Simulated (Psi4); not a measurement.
# H2CO (formaldehyde) at MN12-L/pcSseg-2 (sfX2C, density fitting)

Wanted: energy and one-electron properties of H2CO (formaldehyde). 

Program for the calculation: Psi4 1.11.

3 further runs of the same task are left out: 3 set aside as unsound or not needed.

**What was measured.**

NIST CCCBDB quotes, for the gas: dipole moment 2.33 D.

The runs below are set against these values where they give the same quantity.

### 1 Starting point

H2CO has 4 atoms, charge 0, and is taken as a singlet. SMILES: `C=O`. The coordinates come from a PBE0-D4/def2-TZVP relaxation.

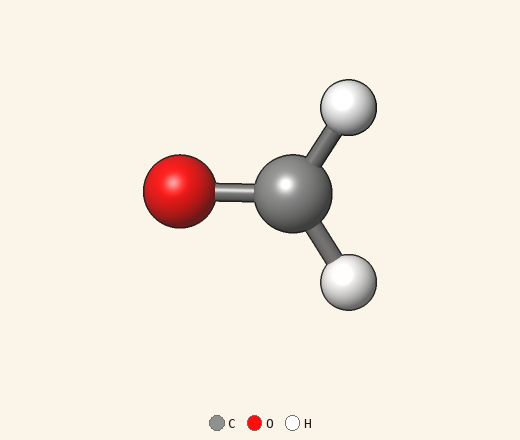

Viewed from a chosen angle; carbon grey, oxygen red, hydrogen white.

### 2 The charge distribution at MN12-L/pcSseg-2 (sfX2C, density fitting)

calc.dat

```
memory 1600 MB

molecule {
  0 1
  C     -0.002800    -0.002200    -0.003300
  O      0.692000     0.544400     0.801300
  H     -0.544800     0.559700    -0.790500
  H     -0.144300    -1.101900    -0.007500
  units angstrom
  symmetry c1
}

set reference rks
set scf_type df
set relativistic x2c

result, w = energy('mn12-l/pcSseg-2', return_wfn=True)
oeprop(w, 'MULTIPOLE(3)', 'WIBERG_LOWDIN_INDICES')
```

The run is started by

```sh
$ psi4 -i calc.dat -o calc.out -n 1
```

calc.out:

```text
[...]
  Running in c1 symmetry.
[...]
  Nuclear repulsion =   31.458073186441517
[...]
  Multiplicity = 1
[...]
  Nalpha       = 8
  Nbeta        = 8
[...]
    Number of basis functions: 100
[...]
    WARNING: The X2C and Dirac Hamiltonians have substatially different eigenvalues!
             This is probably caused by the recontraction of the basis set.
[...]
   @DF-RKS iter   1:  -114.35851903793237   -3.58575e-01   5.84141e-03 DIIS/ADIIS
[...]
   @DF-RKS iter   8:  -114.49627722368821   -9.05266e-09   3.14570e-07 DIIS
[...]
    Orbital Energies [Eh]
    ---------------------
    Doubly Occupied:
       1A    -19.642330     2A    -10.610697     3A     -1.086094
       4A     -0.621703     5A     -0.471331     6A     -0.437628
       7A     -0.375599     8A     -0.250255
[...]
  @DF-RKS Final Energy:  -114.49627722368821
   => Energetics <=
    Nuclear Repulsion Energy =             31.4580731864415171
    One-Electron Energy =                -217.8811014739122811
    Two-Electron Energy =                  86.5352353223353958
    DFT Exchange-Correlation Energy =     -14.6084842585528385
    Empirical Dispersion Energy =           0.0000000000000000
    VV10 Nonlocal Energy =                  0.0000000000000000
    Total Energy =                       -114.4962772236882103
[...]
 Multipole Moments:
 ------------------------------------------------------------------------------------
     Multipole            Electronic (a.u.)      Nuclear  (a.u.)        Total (a.u.)
 ------------------------------------------------------------------------------------
 L = 1.  Multiply by 2.5417464519 to convert [e a0] to [Debye]
 Dipole X            :          0.7758100           -1.2903665           -0.5145565
 Dipole Y            :          0.6104642           -1.0152113           -0.4047471
 Dipole Z            :          0.8983175           -1.4941846           -0.5958672
 Magnitude           :                                                    0.8852380
 L = 2.  Multiply by 1.3450342976 to convert [e a0^2] to [Debye ang]
 Quadrupole XX       :        -18.3889796            9.7119151           -8.6770645
 Quadrupole XY       :         -6.3007009            6.2270580           -0.0736429
[...]
```

Run time: 9.9 s. Hardware: 1 thread of Intel Xeon Platinum 8259CL at 2.50GHz (Skylake/Cascade Lake), shared host; peak memory 0.8 GiB.

### 3 Results

At MN12-L/pcSseg-2 (sfX2C, density fitting):

| quantity | value |
| --- | --- |
| total energy | -114.49628 Eh |
| dipole moment | 2.25 D |
| HOMO energy | -6.81 eV |
| LUMO energy | -1.88 eV |
| HOMO–LUMO gap | 4.93 eV |

The measured dipole moment is 2.33 D (NIST CCCBDB); the computed value is 0.08 D (3 %) too low.
